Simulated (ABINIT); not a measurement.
# Run report: WSi₂, geometry relaxation (part 1 of 3)

The run: geometry relaxation of WSi₂ (I4/mmm, 3 atoms in the cell). Method and program: Kohn-Sham DFT of a periodic cell, PBEsol, PseudoDojo NC SR PBEsol v0.4.1 standard, no spin polarisation (ABINIT 10.8.3).

The structure derives from an entry of the Crystallography Open Database.

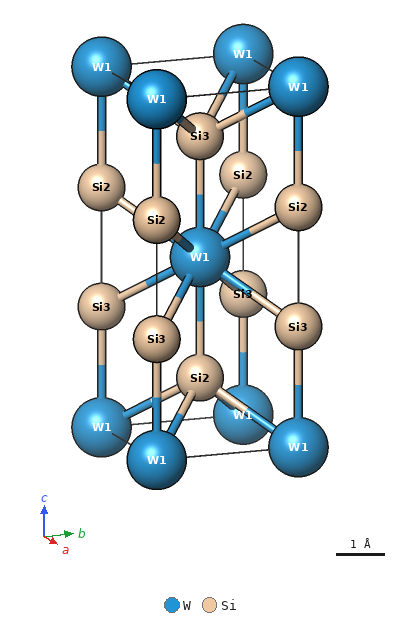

Figure 1. The starting structure (ball-and-stick view of the cell 2 times as large as that of the calculation, set on its symmetry axes, seen slightly off an axis; atoms are numbered from 1 in the order of the input).

Input:
```
# Pseudopotentials
pp_dirpath "./"
pseudos "W.upf, Si.upf"

# Structure
acell 3*1.0
rprim
    -3.0366009097     3.0366009097     7.3981832916
     3.0366009097    -3.0366009097     7.3981832916
     3.0366009097     3.0366009097    -7.3981832916
ntypat 2
znucl 74 14
natom 3
typat 1 2 2
chkprim 0
chksymtnons 0
tolsym 1.0e-6
xred
            0.0            0.0            0.0
   0.6653000000   0.6653000000            0.0
   0.3347000000   0.3347000000            0.0

# Plane-wave basis
ecut 1006.821291 eV
ecutsm 0.5

# k points
kptopt 1
ngkpt 9 9 9
nshiftk 1
shiftk 0.0 0.0 0.0

# Exchange and correlation
ixc -116133

# Bands and occupations
nband 15
occopt 3
tsmear 0.00183747

# SCF cycle
nstep 80
tolvrs 1.0e-12

# Output
iomode 3
prteig 0
prtebands 0
prtwf 0
prtden 0

# Relaxation
ionmov 2
optcell 2
ntime 50
tolmxf 2.0e-5
dilatmx 1.08
```

Hardware: 4 threads of Intel Xeon @ 2.50GHz (Skylake/Cascade Lake), 189 GiB of memory available, shared host.

Run as:
```bash
mpirun --bind-to none -np 4 abinit run.abi > log 2>&1
```

The program's output:
```
.Version 10.8.3 of ABINIT
 Symmetries : space group I4/m m m (#139); Bravais tI (body-center tetrag.)
================================================================================
 Values of the parameters that define the memory need of the present run
     intxc =       0    ionmov =       2      iscf =       7    lmnmax =       8
     lnmax =       8     mgfft =      54  mpssoang =       4    mqgrid =    3001
     natom =       3  nloc_mem =       1    nspden =       1   nspinor =       1
    nsppol =       1      nsym =      16    n1xccc =    2501    ntypat =       2
    occopt =       3   xclevel =       2
       mpw =        3724          nfft =      157464          nkpt =          75
================================================================================
================================================================================

--------------------------------------------------------------------------------
------------- Echo of variables that govern the present computation ------------
--------------------------------------------------------------------------------
 -outvars: echo values of preprocessed input variables --------
            acell      1.0000000000E+00  1.0000000000E+00  1.0000000000E+00 Bohr
              amu      1.83850000E+02  2.80855000E+01
          chkprim           0
      chksymtnons           0
          dilatmx      1.08000000E+00
             ecut      3.70000000E+01 Hartree
           ecutsm      5.00000000E-01 Hartree
           ionmov           2
                       outvar_i_n : Printing only first  50 k-points.
              ixc     -116133
                       outvar_i_n : Printing only first  50 k-points.
         kptrlatt        9    0    0      0    9    0      0    0    9
          kptrlen      5.46588164E+01
            natom           3
            nband          15
            ngfft          54      54      54
             nkpt          75
            nstep          80
             nsym          16
            ntime          50
           ntypat           2
                       prtocc : prtvol=0, do not print more k-points.
           occopt           3
          optcell           2
           prtden           0
        prtebands           0
           prteig           0
            prtwf           0
            rprim     -3.0366009097E+00  3.0366009097E+00  7.3981832916E+00
                       3.0366009097E+00 -3.0366009097E+00  7.3981832916E+00
                       3.0366009097E+00  3.0366009097E+00 -7.3981832916E+00
          spgroup         139
           tolmxf      2.00000000E-05
           tolsym      1.00000000E-06
           tolvrs      1.00000000E-12
           tsmear      1.83747000E-03 Hartree
            typat      1  2  2
                       outvars : Printing only first  50 k-points.
           xangst      0.0000000000E+00  0.0000000000E+00  0.0000000000E+00
                      -5.9880099207E-17  1.3157816673E-16  5.2092324665E+00
                       2.8863884685E-17  7.2060735279E-18  2.6206675282E+00
            xcart      0.0000000000E+00  0.0000000000E+00  0.0000000000E+00
                      -1.1315698789E-16  2.4864669927E-16  9.8440226878E+00
                       5.4544836985E-17  1.3617505411E-17  4.9523438954E+00
             xred      0.0000000000E+00  0.0000000000E+00  0.0000000000E+00
                       6.6530000000E-01  6.6530000000E-01  2.2309436670E-17
                       3.3470000000E-01  3.3470000000E-01  1.1223460775E-17
            znucl       74.00000   14.00000

================================================================================

 chkinp: Checking input parameters for consistency.

================================================================================
== DATASET  1 ==================================================================

--- !DatasetInfo
iteration_state: {dtset: 1, }
dimensions: {natom: 3, nkpt: 75, mband: 15, nsppol: 1, nspinor: 1, nspden: 1, mpw: 3724, }
cutoff_energies: {ecut:  37.0, pawecutdg:  -1.0, }
electrons: {nelect:   2.20000000E+01, charge:   0.00000000E+00, occopt:   3.00000000E+00, tsmear:   1.83747000E-03, }
meta: {optdriver: 0, ionmov: 2, optcell: 2, iscf: 7, paral_kgb: 0, }
...

 Real(R)+Recip(G) space primitive vectors, cartesian coordinates (Bohr,Bohr^-1):
 R(1)= -3.0366009  3.0366009  7.3981833  G(1)=  0.0000000  0.1646578  0.0675842
 R(2)=  3.0366009 -3.0366009  7.3981833  G(2)=  0.1646578  0.0000000  0.0675842
 R(3)=  3.0366009  3.0366009 -7.3981833  G(3)=  0.1646578  0.1646578  0.0000000
 Unit cell volume ucvol=  2.7287297E+02 bohr^3
 Angles (23,13,12)=  1.38415317E+02  1.38415317E+02  6.02675125E+01 degrees

 getcut: wavevector=  0.0000  0.0000  0.0000  ngfft=  54  54  54
         ecut(hartree)=     43.157   => boxcut(ratio)=   2.13493

--- Pseudopotential description ------------------------------------------------
- pspini: atom type   1  psp file is ./W.upf
  74.00000  14.00000  180301                  znucl, zion, pspdat
12 -116133 3 -1 1396                          pspcod,pspxc,lmax,lloc,mmax
     nproj     2     2     2     2

- pspini: atom type   2  psp file is ./Si.upf
  14.00000   4.00000  180301                  znucl, zion, pspdat
12 -116133 2 -1 1510                          pspcod,pspxc,lmax,lloc,mmax
     nproj     2     2     2     0

   5.99346954E+02                                ecore*ucvol(ha*bohr**3)
--------------------------------------------------------------------------------

================================================================================

=== [ionmov= 2] Broyden-Fletcher-Goldfarb-Shanno method (forces)
================================================================================

--- Iteration: ( 1/50) Internal Cycle: (1/1)
--------------------------------------------------------------------------------

---SELF-CONSISTENT-FIELD CONVERGENCE--------------------------------------------

--- !BeginCycle
iteration_state: {dtset: 1, itime: 1, icycle: 1, }
solver: {iscf: 7, nstep: 80, nline: 4, wfoptalg: 0, }
tolerances: {tolvrs: 1.00E-12, }
...

     iter   Etot(hartree)      deltaE(h)  residm     vres2
 ETOT  1  -84.299990649514    -8.430E+01 9.207E-02 5.611E+01
 ETOT  2  -84.335495963512    -3.551E-02 3.554E-02 1.413E+02
 ETOT  3  -84.343584494321    -8.089E-03 1.502E-02 5.093E-01
 ETOT  4  -84.343618857544    -3.436E-05 6.379E-03 1.221E-02
 ETOT  5  -84.343619685285    -8.277E-07 9.931E-03 9.588E-04
 ETOT  6  -84.343619740536    -5.525E-08 3.258E-03 3.552E-06
 ETOT  7  -84.343619740819    -2.826E-10 2.832E-03 4.439E-08
 ETOT  8  -84.343619740828    -8.981E-12 1.261E-03 3.789E-10
 ETOT  9  -84.343619740825     3.226E-12 1.186E-03 3.385E-13

 At SCF step    9       vres2   =  3.39E-13 < tolvrs=  1.00E-12 =>converged.

 Cartesian components of stress tensor (hartree/bohr^3)
  sigma(1 1)=  6.68188882E-05  sigma(3 2)=  0.00000000E+00
  sigma(2 2)=  6.68188882E-05  sigma(3 1)=  0.00000000E+00
  sigma(3 3)=  6.11939101E-05  sigma(2 1)=  0.00000000E+00

--- !ResultsGS
iteration_state: {dtset: 1, itime: 1, icycle: 1, }
comment   : Summary of ground state results
lattice_vectors:
- [ -3.0366009,   3.0366009,   7.3981833, ]
- [  3.0366009,  -3.0366009,   7.3981833, ]
- [  3.0366009,   3.0366009,  -7.3981833, ]
lattice_lengths: [   8.55424,    8.55424,    8.55424, ]
lattice_angles: [138.415, 138.415,  60.268, ] # degrees, (23, 13, 12)
lattice_volume:   2.7287297E+02
convergence: {deltae:  3.226E-12, res2:  3.385E-13, residm:  1.186E-03, diffor: null, }
etotal    :  -8.43436197E+01
entropy   :   0.00000000E+00
fermie    :   5.07877654E-01
cartesian_stress_tensor: # hartree/bohr^3
- [  6.68188882E-05,   0.00000000E+00,   0.00000000E+00, ]
- [  0.00000000E+00,   6.68188882E-05,   0.00000000E+00, ]
- [  0.00000000E+00,   0.00000000E+00,   6.11939101E-05, ]
pressure_GPa:  -1.9107E+00
xred      :
- [  0.0000E+00,   0.0000E+00,   0.0000E+00,  W]
- [  6.6530E-01,   6.6530E-01,   2.2309E-17, Si]
- [  3.3470E-01,   3.3470E-01,   1.1223E-17, Si]
cartesian_forces: # hartree/bohr
- [ -0.00000000E+00,  -0.00000000E+00,  -0.00000000E+00, ]
- [  2.50863966E-22,   2.50863966E-22,  -1.67085721E-04, ]
- [ -2.50863966E-22,  -2.50863966E-22,   1.67085721E-04, ]
force_length_stats: {min:   0.00000000E+00, max:   1.67085721E-04, mean:   1.11390481E-04, }
...

 Integrated electronic density in atomic spheres:
 ------------------------------------------------
 Atom  Sphere_radius  Integrated_density
    1        2.00000         10.27470945
    2        2.00000          1.79564827
    3        2.00000          1.79564827

---OUTPUT-----------------------------------------------------------------------

 Cartesian coordinates (xcart) [bohr]
  0.00000000000000E+00  0.00000000000000E+00  0.00000000000000E+00
 -1.13156987894274E-16  2.48646699266222E-16  9.84402268780296E+00
  5.45448369852486E-17  1.36175054109500E-17  4.95234389539704E+00
 Reduced coordinates (xred)
  0.00000000000000E+00  0.00000000000000E+00  0.00000000000000E+00
  6.65300000000000E-01  6.65300000000000E-01  2.23094366696566E-17
  3.34700000000000E-01  3.34700000000000E-01  1.12234607745890E-17
 Cartesian forces (fcart) [Ha/bohr]; max,rms= 1.67086E-04 7.87650E-05 (free atoms)
 -0.00000000000000E+00 -0.00000000000000E+00 -0.00000000000000E+00
  2.50863966057499E-22  2.50863966057499E-22 -1.67085721012845E-04
 -2.50863966057499E-22 -2.50863966057499E-22  1.67085721012845E-04
 Gradient of E wrt nuclear positions in reduced coordinates (gred)
  0.00000000000000E+00  0.00000000000000E+00 -0.00000000000000E+00
  1.23613078946217E-03  1.23613078946217E-03 -1.23613078946217E-03
 -1.23613078946217E-03 -1.23613078946217E-03  1.23613078946217E-03
 Scale of Primitive Cell (acell) [bohr]
  1.00000000000000E+00  1.00000000000000E+00  1.00000000000000E+00
 Real space primitive translations (rprimd) [bohr]
 -3.03660090970000E+00  3.03660090970000E+00  7.39818329160000E+00
  3.03660090970000E+00 -3.03660090970000E+00  7.39818329160000E+00
  3.03660090970000E+00  3.03660090970000E+00 -7.39818329160000E+00
 Unitary Cell Volume (ucvol) [Bohr^3]=  2.72872967436244E+02
 Angles (23,13,12)= [degrees]
  1.38415317390953E+02  1.38415317390953E+02  6.02675125455356E+01
 Lengths [Bohr]
  8.55423907695425E+00  8.55423907695425E+00  8.55423907695425E+00
 Stress tensor in cartesian coordinates (strten) [Ha/bohr^3]
  6.68188882082948E-05  0.00000000000000E+00  0.00000000000000E+00
  0.00000000000000E+00  6.68188882082966E-05  0.00000000000000E+00
  0.00000000000000E+00  0.00000000000000E+00  6.11939101347343E-05
 Total energy (etotal) [Ha]= -8.43436197408246E+01

--- Iteration: ( 2/50) Internal Cycle: (1/1)
--------------------------------------------------------------------------------

---SELF-CONSISTENT-FIELD CONVERGENCE--------------------------------------------

--- !BeginCycle
iteration_state: {dtset: 1, itime: 2, icycle: 1, }
solver: {iscf: 7, nstep: 80, nline: 4, wfoptalg: 0, }
tolerances: {tolvrs: 1.00E-12, }
...

     iter   Etot(hartree)      deltaE(h)  residm     vres2
 ETOT  1  -84.341203167095    -8.434E+01 6.749E+01 4.619E+01
 ETOT  2  -84.340710461123     4.927E-04 4.877E+01 5.289E+01
 ETOT  3  -84.343686480512    -2.976E-03 3.331E+00 2.107E-03
 ETOT  4  -84.343687225024    -7.445E-07 2.866E+00 1.207E-04
 ETOT  5  -84.343687238584    -1.356E-08 2.366E+00 2.137E-05
 ETOT  6  -84.343687239909    -1.324E-09 6.413E-01 3.222E-08
 ETOT  7  -84.343687239915    -6.764E-12 1.789E-01 2.622E-09
 ETOT  8  -84.343687239912     3.268E-12 3.578E-01 5.366E-13

 At SCF step    8       vres2   =  5.37E-13 < tolvrs=  1.00E-12 =>converged.

 Cartesian components of stress tensor (hartree/bohr^3)
  sigma(1 1)=  2.24746608E-05  sigma(3 2)=  0.00000000E+00
  sigma(2 2)=  2.24746608E-05  sigma(3 1)=  0.00000000E+00
  sigma(3 3)=  1.30528398E-05  sigma(2 1)=  0.00000000E+00

--- !ResultsGS
iteration_state: {dtset: 1, itime: 2, icycle: 1, }
comment   : Summary of ground state results
lattice_vectors:
- [ -3.0305138,   3.0305138,   7.3846016, ]
- [  3.0305138,  -3.0305138,   7.3846016, ]
- [  3.0305138,   3.0305138,  -7.3846016, ]
lattice_lengths: [   8.53817,    8.53817,    8.53817, ]
lattice_angles: [138.421, 138.421,  60.259, ] # degrees, (23, 13, 12)
lattice_volume:   2.7128114E+02
convergence: {deltae:  3.268E-12, res2:  5.366E-13, residm:  3.578E-01, diffor: null, }
etotal    :  -8.43436872E+01
entropy   :   0.00000000E+00
fermie    :   5.11381782E-01
cartesian_stress_tensor: # hartree/bohr^3
- [  2.24746608E-05,   0.00000000E+00,   0.00000000E+00, ]
- [  0.00000000E+00,   2.24746608E-05,   0.00000000E+00, ]
- [  0.00000000E+00,   0.00000000E+00,   1.30528398E-05, ]
pressure_GPa:  -5.6883E-01
xred      :
- [  0.0000E+00,   0.0000E+00,   0.0000E+00,  W]
- [  6.6529E-01,   6.6529E-01,   2.2309E-17, Si]
- [  3.3471E-01,   3.3471E-01,   1.1224E-17, Si]
cartesian_forces: # hartree/bohr
- [ -0.00000000E+00,  -0.00000000E+00,  -0.00000000E+00, ]
- [ -1.10200608E-19,  -1.10200608E-19,   1.70117629E-04, ]
- [  1.10200608E-19,   1.10200608E-19,  -1.70117629E-04, ]
force_length_stats: {min:   0.00000000E+00, max:   1.70117629E-04, mean:   1.13411753E-04, }
...

 Integrated electronic density in atomic spheres:
 ------------------------------------------------
 Atom  Sphere_radius  Integrated_density
    1        2.00000         10.27315639
    2        2.00000          1.80714797
    3        2.00000          1.80714797

---OUTPUT-----------------------------------------------------------------------
```
